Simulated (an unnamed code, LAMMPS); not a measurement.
# Ca2+ TFSI- in propylene carbonate and gamma-butyrolactone and tetrahydrofuran, from a frame at 350 K (208 atoms): geometry optimisation

How does Ca2+ TFSI- in propylene carbonate and gamma-butyrolactone and tetrahydrofuran, from a frame at 350 K (208 atoms) relax, and what do bonds, charges and levels look like afterwards?

Method: Kohn-Sham DFT, LDA, PAW (set soft_2), plane waves, in the unnamed code.

### Step 1. Starting point

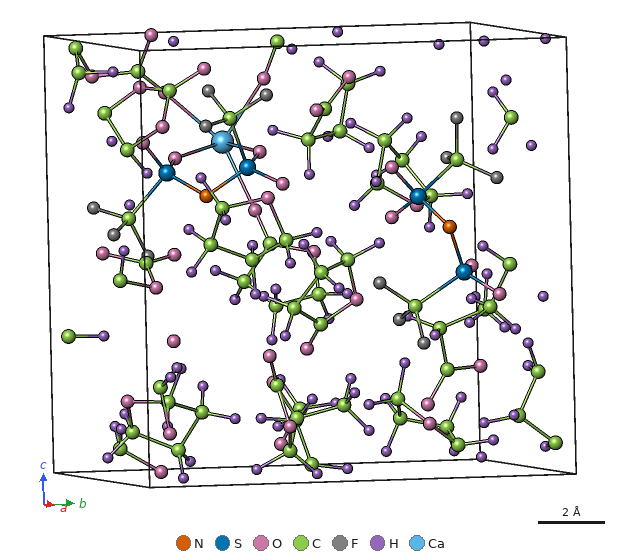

Start, viewed slightly off an axis; nitrogen orange, sulfur blue, oxygen pink, carbon green, fluorine grey, hydrogen purple, calcium blue. Bonds to atoms that aren't drawn are left out. Some periodic images of atoms are drawn too.

The cell holds 208 atoms: 2 N, 4 S, 35 O, 60 C, 12 F, 94 H and 1 Ca. Its edges and angles: a = 13.329 Å, b = 13.329 Å, c = 13.329 Å, α = 90.0°, β = 90.0°, γ = 90.0°. 4 propylene carbonate, 5 gamma-butyrolactone, 5 tetrahydrofuran, 1 Ca2+, 2 TFSI- placed at random, at 1.26 g/cm³; overlaps pushed apart, then 10 ps at 550 K with divalent ions of Li, Roberts, Chakravorty and Merz (J. Chem. Theory Comput. 9, 2733 (2013)); MMFF94 bonds, angles, torsions, charges and radii (Halgren, J. Comput. Chem. 17, 490 (1996)) in harmonic and 12-6 forms; charges of ions scaled by 0.8. Snapshot after 30 ps at 350 K and fixed volume.

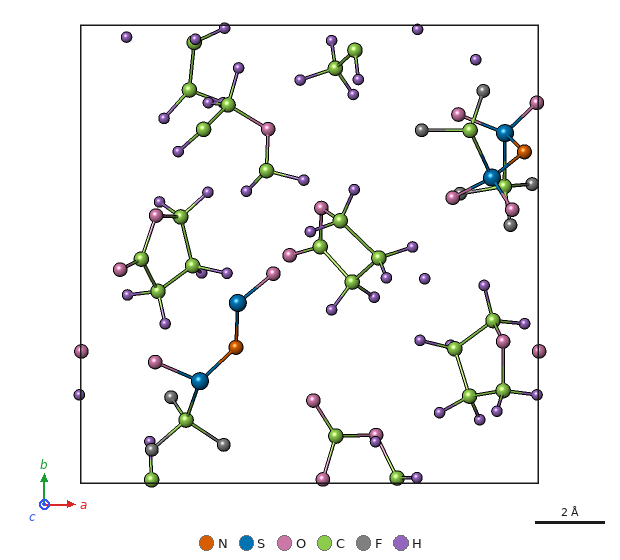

A slice 6 Å thick through the middle of the cell. Bonds to atoms that aren't drawn are left out.

Limits known from the start: The network of contacts between molecules at the start is that of the classical potential that made the cell. The functional has no dispersion term, which matters for the binding between molecules or layers, where LDA binds through overlap of densities alone. The density was typed from a rule of thumb and may lie off the real one at this temperature. Only the Γ point is sampled, in a cell whose shortest periodic width is 13 Å.

### Step 2. The classical run that made the cell

A classical potential makes the cell, at a small fraction of what the same run would cost in DFT.

This step: classical MD, divalent ions of Li, Roberts, Chakravorty and Merz (J. Chem. Theory Comput. 9, 2733 (2013)); MMFF94 bonds, angles, torsions, charges and radii (Halgren, J. Comput. Chem. 17, 490 (1996)) in harmonic and 12-6 forms; charges of ions scaled by 0.8 (LAMMPS 22 Jul 2025 - Update 4).

in.lmp

```
# Ca2+ TFSI- in propylene carbonate and gamma-butyrolactone and tetrahydrofuran
units real
atom_style full
boundary p p p
bond_style harmonic
angle_style harmonic
dihedral_style opls
improper_style harmonic
special_bonds lj 0 0 0.5 coul 0 0 0.75
read_data data.lmp
neigh_modify delay 0 every 1 check yes one 4000
comm_modify cutoff 12.0
timestep 0.5
thermo_style custom step time temp pe press density
thermo_modify norm yes
# push overlapping molecules apart
pair_style soft 2.6
pair_coeff * * 0.0
variable a equal ramp(1,60)
fix ad all adapt 1 pair soft a * * v_a
velocity all create 550 764431 mom yes dist gaussian
fix lim all nve/limit 0.03
fix lan all langevin 550 550 50 764432 zero yes
thermo 1000
run 3000 post no
unfix ad
pair_style lj/cut/coul/long 9.0
pair_modify mix arithmetic tail yes
pair_coeff 1 1 0.0721 3.5530   # N
pair_coeff 2 2 0.2681 3.4180   # S
pair_coeff 3 3 0.0763 3.0960   # O
pair_coeff 4 4 0.0678 3.3680   # C
pair_coeff 5 5 0.0801 2.5590   # F
pair_coeff 6 6 0.0763 3.0430   # O
# [... 22 lines left out ...]
compute msd all msd com yes
thermo 7500
fix md all nvt temp 350 350 100
run 30000 post no
print "== T350: mean square displacement over the hold $(c_msd[4]:%.2f) A^2"
unfix md
uncompute msd
write_dump all custom T350.dump id type xs ys zs modify sort id
```

The run is started by

```console
lmp -in in.lmp -log none -nocite
```

Log:

```text
LAMMPS (22 Jul 2025 - Update 4)
Reading data file ...
  orthogonal box = (0 0 0) to (13.32895 13.32895 13.32895)
  208 atoms
  orthogonal box = (0 0 0) to (13.32895 13.32895 13.32895)
  205 bonds
  377 angles
  465 dihedrals
  9 impropers
   Step          Time           Temp          PotEng         Press         Density
         0   0              550            0.55058604    -3338.6028      1.2619987
      1000   500            518.72432      1.8343216      14521.235      1.2619987
      2000   1000           476.53071      1.8772356      14230.225      1.2619987
      3000   1500           495.47798      1.839034       15944.921      1.2619987
PPPM initialization ...
  G vector (1/distance) = 0.29723905
  grid = 8 8 8
  estimated relative force accuracy = 2.5309506e-05
   Step          Time           Temp          PotEng         Press         Density
[... 14 lines left out ...]
      2000   1000           488.54595     -0.022233319    5222.3801      1.2619987
   Step          Time           Temp          PotEng         Press         Density
      2000   1000           488.54595     -0.022233319    5222.3801      1.2619987
[... 5 lines left out ...]
   Step          Time           Temp          PotEng         Press         Density
[... 4 lines left out ...]
   Step          Time           Temp          PotEng         Press         Density
[... 2 lines left out ...]
     30000   29000          379.54207     -0.65705582    -818.10664      1.2619987
     37500   36500          385.5422      -0.73188408    -1422.0091      1.2619987
     45000   44000          364.43535     -0.6961611     -2311.2716      1.2619987
     47000   46000          340.42434     -0.632621      -2866.7709      1.2619987
== T350: mean square displacement over the hold 8.23 A^2
```

The input also reads data.lmp (atoms, bonds and types; not printed here).

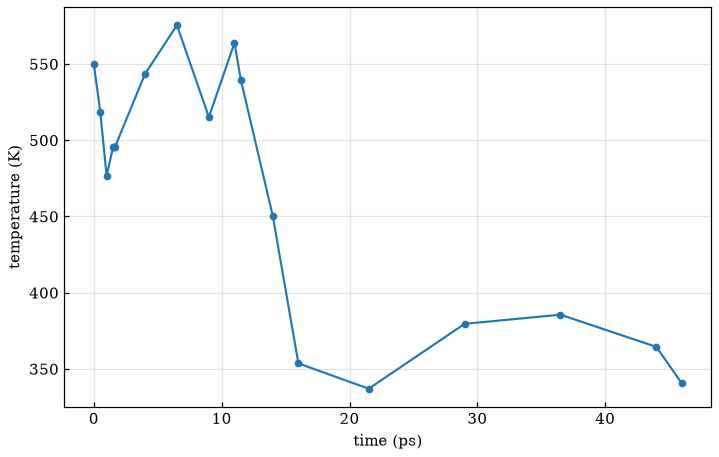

Temperature, plotted against time.

### Step 3. Single point at the start

The forces at the start show how far the geometry lies from a minimum of this functional.

input.yaml

```yaml
crystal:
  lattice:
    - [13.32895, 0.0, 0.0]
    - [0.0, 13.32895, 0.0]
    - [0.0, 0.0, 13.32895]
  atoms:
    - { symbol: "N", position: [0.33949, 0.29663, 0.63591] }
    - { symbol: S, position: [0.34344, 0.39362, 0.6985] }
    - { symbol: O, position: [0.25467, 0.44268, 0.7296] }
    - { symbol: O, position: [0.42117, 0.45755, 0.66167] }
    - { symbol: C, position: [0.40176, 0.34172, 0.8143] }
    - { symbol: F, position: [0.4477, 0.41796, 0.86716] }
    - { symbol: F, position: [0.32705, 0.30937, 0.87558] }
    - { symbol: F, position: [0.47377, 0.26855, 0.80109] }
    - { symbol: S, position: [0.26063, 0.22269, 0.68814] }
    - { symbol: O, position: [0.16292, 0.26452, 0.7171] }
    - { symbol: O, position: [0.30351, 0.15874, 0.76052] }
    - { symbol: C, position: [0.23037, 0.13771, 0.58511] }
    - { symbol: F, position: [0.31266, 0.08359, 0.55282] }
    - { symbol: F, position: [0.19772, 0.18775, 0.4967] }
    - { symbol: F, position: [0.1555, 0.07283, 0.60901] }
    - { symbol: "N", position: [0.96948, 0.7237, 0.57326] }
    - { symbol: S, position: [0.89872, 0.66743, 0.64241] }
    - { symbol: O, position: [0.94288, 0.5974, 0.71276] }
    - { symbol: O, position: [0.81293, 0.62355, 0.59314] }
    - { symbol: C, position: [0.851, 0.77061, 0.72172] }
    - { symbol: F, position: [0.87981, 0.85687, 0.67899] }
    - { symbol: F, position: [0.74517, 0.77105, 0.72291] }
    - { symbol: F, position: [0.88515, 0.76508, 0.81866] }
    - { symbol: S, position: [0.92715, 0.76467, 0.46747] }
    - { symbol: O, position: [0.99683, 0.83087, 0.41744] }
    - { symbol: O, position: [0.82544, 0.8053, 0.47743] }
    - { symbol: C, position: [0.92584, 0.64828, 0.39251] }
    - { symbol: F, position: [0.93911, 0.56366, 0.44892] }
    - { symbol: F, position: [0.98648, 0.65332, 0.30994] }
    - { symbol: F, position: [0.829, 0.63229, 0.35936] }
    - { symbol: C, position: [0.49504, 0.97992, 0.79992] }
    - { symbol: C, position: [0.59412, 0.00552, 0.84286] }
    [... 170 atom lines left out ...]
    - { symbol: H, position: [0.31172, 0.83103, 0.30033] }
    - { symbol: H, position: [0.2508, 0.96975, 0.43394] }
    - { symbol: H, position: [0.31464, 0.99399, 0.31338] }
    - { symbol: H, position: [0.10032, 0.97449, 0.3762] }
    - { symbol: H, position: [0.15118, 0.09089, 0.31525] }
    - { symbol: Ca, position: [0.04089, 0.40423, 0.74566] }
kpoints:
  mp_grid: { grid: [1, 1, 1] }
hamiltonian:
  xc: lda
scf:
  occupations: { method: fermi_dirac, width: 0.025 }
output:
  forces: true
  stress: true
  populations: true
  dos:
    method: { smearing: { sigma: 0.08 } }
    de: 0.1
    projected: { site_lists: { C: [C], Ca: [Ca], F: [F], H: [H], "N": ["N"] } }
  eigenvalues: true
```

The run is started by

```console
dft run input.yaml --threads 4 --pin off --max-ram 8192MiB --backend cpu --events-out ev --progress --plain --runs-dir out
```

Log:

```text
Engine: dft, aarch64-unknown-linux-gnu
Pseudopotentials: kind: paw
Pseudopotential: N, paw, valence charge 5, recommended cutoff 420 eV (normal), N.paw
Pseudopotential: S, paw, valence charge 6, recommended cutoff 420 eV (normal), S.paw
Pseudopotential: O, paw, valence charge 6, recommended cutoff 420 eV (normal), O.paw
Pseudopotential: C, paw, valence charge 4, recommended cutoff 420 eV (normal), C.paw
Pseudopotential: F, paw, valence charge 7, recommended cutoff 420 eV (normal), F.paw
Pseudopotential: H, paw, valence charge 1, recommended cutoff 420 eV (normal), H.paw
Pseudopotential: Ca, paw, valence charge 10, recommended cutoff 420 eV (normal), Ca.paw
[... 3 lines on functional and potentials left out ...]
Crystal: 208 atoms, lattice volume = 2368.033 Å³
Basis set: ecut = 420 eV, 46297 PW (Γ)
Bands: 544, of which v1, the nominal top of the filled ones, is band 336 counted from 1 (335 counted from 0)
Symmetry: 1 space group operations
Space group: P1 (ITA 1), of the structure as read, at distance tolerance 1.3e-4 Å
k-points: 1
[... 21 lines on functional and potentials left out ...]
Initial density: superposition of atomic densities (neutral atoms: chi_scale 0, normalization atom), corrected by the library's trained network
Initial wavefunctions: pseudopotential atomic-orbital guess
Functional: x = slater, c = lda
SCF iter   1: F=—  HF=-50974.281981 eV  |F-HF|=—  |Δ(HF+E_count)|=         —  Δρ=1.04e-2  dr2=2.45e0  ethr=1.77e-3  ⟨swp⟩=8.0  Hψ=2855  notcnv=0  defer=55
preconditioner: auto → Resta (q_TF=auto, 2.212 Å⁻¹)  ε∞=2.5  [insulator: Δε(μ)=3.900 eV  Ē_g=15.609 eV  σ=0.025 eV  W_gap=1.00  n_scr=460 (ndim 8)  ℏωp=19.2 eV  f_vac=0.286  D(μ)=0.00/eV (n_scr^D=0)  ε∞_Penn≈2.5]
SCF iter   2: F=—  HF=-50973.556935 eV  |F-HF|=—  |Δ(HF+E_count)|=   7.25e-1  Δρ=4.34e-3  dr2=4.69e-1  ethr=3.65e-4  ⟨swp⟩=2.0  Hψ=842  notcnv=0  defer=200
SCF iter   3: F=—  HF=-50973.428950 eV  |F-HF|=—  |Δ(HF+E_count)|=   1.28e-1  Δρ=2.17e-3  dr2=1.44e-1  ethr=6.98e-5  ⟨swp⟩=5.0  Hψ=678  notcnv=0  defer=200
SCF iter   4: F=—  HF=-50973.388338 eV  |F-HF|=—  |Δ(HF+E_count)|=   4.06e-2  Δρ=7.61e-4  dr2=2.08e-2  ethr=2.14e-5  ⟨swp⟩=3.0  Hψ=923  notcnv=0  defer=199
SCF iter   5: F=—  HF=-50973.384878 eV  |F-HF|=—  |Δ(HF+E_count)|=   3.46e-3  Δρ=4.49e-4  dr2=5.40e-3  ethr=3.10e-6  ⟨swp⟩=3.0  Hψ=673  notcnv=0  defer=199
SCF iter   6: F=—  HF=-50973.384280 eV  |F-HF|=—  |Δ(HF+E_count)|=   5.98e-4  Δρ=1.89e-4  dr2=1.01e-3  ethr=8.04e-7  ⟨swp⟩=2.0  Hψ=666  notcnv=0  defer=199
SCF iter   7: F=—  HF=-50973.384328 eV  |F-HF|=—  |Δ(HF+E_count)|=   4.81e-5  Δρ=7.48e-5  dr2=1.36e-4  ethr=1.50e-7  ⟨swp⟩=2.0  Hψ=657  notcnv=0  defer=199
SCF iter   8: F=—  HF=-50973.384334 eV  |F-HF|=—  |Δ(HF+E_count)|=   5.82e-6  Δρ=3.29e-5  dr2=2.57e-5  ethr=2.02e-8  ⟨swp⟩=2.0  Hψ=668  notcnv=0  defer=199
SCF iter   9: F=—  HF=-50973.384911 eV  |F-HF|=—  |Δ(HF+E_count)|=   5.78e-4  Δρ=9.86e-6  dr2=3.03e-6  ethr=3.83e-9  ⟨swp⟩=2.0  Hψ=825  notcnv=0  defer=199
SCF iter  10: F=—  HF=-50973.384915 eV  |F-HF|=—  |Δ(HF+E_count)|=   3.98e-6  Δρ=5.76e-6  dr2=8.20e-7  ethr=4.51e-10  ⟨swp⟩=2.0  Hψ=679  notcnv=0  defer=199
SCF iter  11: F=—  HF=-50973.384916 eV  |F-HF|=—  |Δ(HF+E_count)|=   5.84e-7  Δρ=2.16e-6  dr2=1.25e-7  ethr=1.22e-10  ⟨swp⟩=2.0  Hψ=680  notcnv=0  defer=199
SCF iter  12: F=-50973.384916 eV  HF=-50973.384916 eV  |F-HF|=3.95e-8  |Δ(HF+E_count)|=   1.60e-7  Δρ=9.75e-7  dr2=2.62e-8  ethr=1.49e-11  ⟨swp⟩=16.0  Hψ=3446  notcnv=0
SCF 1 converged in 12 iterations: F = -50973.384916 eV  dr2 = 2.62e-8
  greatest PAW one-centre occupation: 0.996 electrons in one spin orbital (limit 2), on the Ca atom at site 207 (counted from 0), in its partial waves of l = 0
SCF converged after 12 iterations
Free energy (F): -50973.384916 eV
Harris-Foulkes:  -50973.384916 eV  (|F-HF|=3.95e-8)
Internal energy: -50973.384916 eV  (E = F + TS)
E sigma→0 (E₀):  -50973.384916 eV
Fermi energy:    1.693247 eV
--- Per-component energies (eV) ---
  E_band       = -6029.189192
  E_kinetic    = 16315.820591
  E_local      = -65379.082791  (includes V_loc(G=0)·N_el)
  E_nonlocal   = 4778.044539
  E_hartree    = 25361.400514
  E_xc         = -7745.286595
  E_vxc        = -9714.849559  (∫ρ·V_xc dr)
  E_paw        = -16295.848033  (= ΣΔE_a)
  E_vpaw       = -2751.905249  (= ΣTr[D̂ρ^β])
  E_aug_tail   = -0.011492  (compensation charges beyond the density's cutoff)
  E_ewald      = -8017.998916
  E_core_change = 9.577267  (= ΣΔE_core)
  E_smearing   = -0.000000  (= −TS)
  E_closure    = -0.000000  (closes the sum)
  Σ components = -50973.384916   (vs F -50973.384916, Δ=0.00e0)
--- Forces (eV/Å), atoms counted from 1 ---
  atom   1  N     -1.78459598    -1.32185513    -0.37435777
  atom   2  S      3.33020409     1.22198770     0.80793005
  atom   3  O     -1.71676797     0.35322220     0.43516934
  atom   4  O      0.34744367     0.14365796    -0.57838908
  atom   5  C      0.96739358     0.31386755     2.06481220
  atom   6  F     -0.48629623    -0.97497130    -0.94691481
  atom   7  F      1.02891989     0.06705537    -0.51944354
  atom   8  F     -1.79606609     1.56879070     0.14937920
  atom   9  S     -1.89943002     0.11344825    -0.99830760
  atom  10  O      0.74099247    -0.12797312    -0.83709327
  atom  11  O      0.83927340    -1.23229991     0.75689798
  atom  12  C     -0.14450009    -1.31660165    -3.68555734
  atom  13  F     -1.71183380     1.09550507     1.22798596
  atom  14  F      0.56609067    -0.78140883     2.28899477
[...]
atom 207  H     -0.04452256    -0.51416452     0.17184767
  atom 208  Ca    -0.00468419     0.10269068     0.49614538
  max |Σ_I F_I| component: 1.12e-4 eV/Å
--- Stress (GPa, compression-positive) ---
       -0.377709      -0.344111       0.552794
       -0.344111      -0.832863       0.310872
        0.552794       0.310872      -0.085491
  P = ⅓ Tr σ = -0.4320 GPa (-4.320 kbar)
--- Band table (eV) ---
  k-point 0: bands = ["-39.0958", "-27.9924", "-27.6883", "-27.6664", [... 528 levels ...], "10.4772", "10.4918", "10.5393", "10.5571", "10.5982", "10.6142", "10.6394", "10.6719", "10.7057", "10.7409", "10.7844", "10.7857"]
--- Löwdin populations: 208 sites ---
  site symbol       q [e]
     0      N      5.8231
     1      S      3.7602
     2      O      6.7246
[...]
207     Ca      8.2914
  spilling = 0.013174 (of n_electrons = 672.000000)
```

Wall time 54 s (4 threads of Arm Neoverse V2, shared host); peak memory 3.3 GiB; 3.5 min of CPU time.

Reading the cycles: dr2 is the Hartree energy of the density residual (eV), the measure of convergence; HF is the Harris–Foulkes estimate of the energy, which meets the free energy F at convergence.

Read from the output:

- free energy: -50973.3849 eV
- free energy per atom: -245.0644 eV/atom
- SCF cycles: 12
- pressure: -0.432 GPa
- r.m.s. force component: 1.06 eV/Å
- longest force: 4.498 eV/Å
- Fermi energy: 1.693 eV
- gap (highest filled to lowest empty level): 3.097 eV
- spilling of the projection: 0.01317

The r.m.s. force component of 1.1 eV/Å and the pressure of -0.43 GPa set the starting point.

Neighbours are counted within 1.34 Å (H-C), 1.85 Å (C-C), 1.73 Å (C-O), 1.62 Å (C-F), 2.21 Å (C-S), 1.88 Å (O-S), 2.83 Å (O-Ca), 2.02 Å (S-N).

Length of the force by element and coordination:

```csv
element,coordination,atoms,mean length of the force (eV/Å),spread,least,most
C,all,60,2.11,1.00,0.365,4.50
C,3,9,2.31,1.21,1.07,4.50
C,4,51,2.07,0.955,0.365,3.92
Ca,all,1,0.507,0,0.507,0.507
F,all,12,1.97,0.449,1.15,2.48
H,all,94,1.07,0.622,0.185,3.02
N,all,2,2.42,0.165,2.25,2.58
O,all,35,1.78,0.815,0.569,4.02
O,1,12,1.70,1.00,0.569,4.02
O,2,22,1.84,0.704,0.775,3.10
O,3,1,1.38,0,1.38,1.38
S,all,4,2.93,0.585,2.15,3.64
```

(Part 1 of 3 ends here.)

[Logs are printed without paths, hosts, clocks, repeated set-up lines and the standing remarks that a program may print on its own settings, such as how far it seeks lower states.]

[Hosts, paths, dates, database ids (printed as entryN), source tags and the programs' standing remarks are cut or masked in the printed files.]

[The MMFF94 radii named for the starting cell were scaled by 0.96; in molecules described by MMFF94, hydrogen bound to N, O or S took a small fixed 12-6 site in their place.]
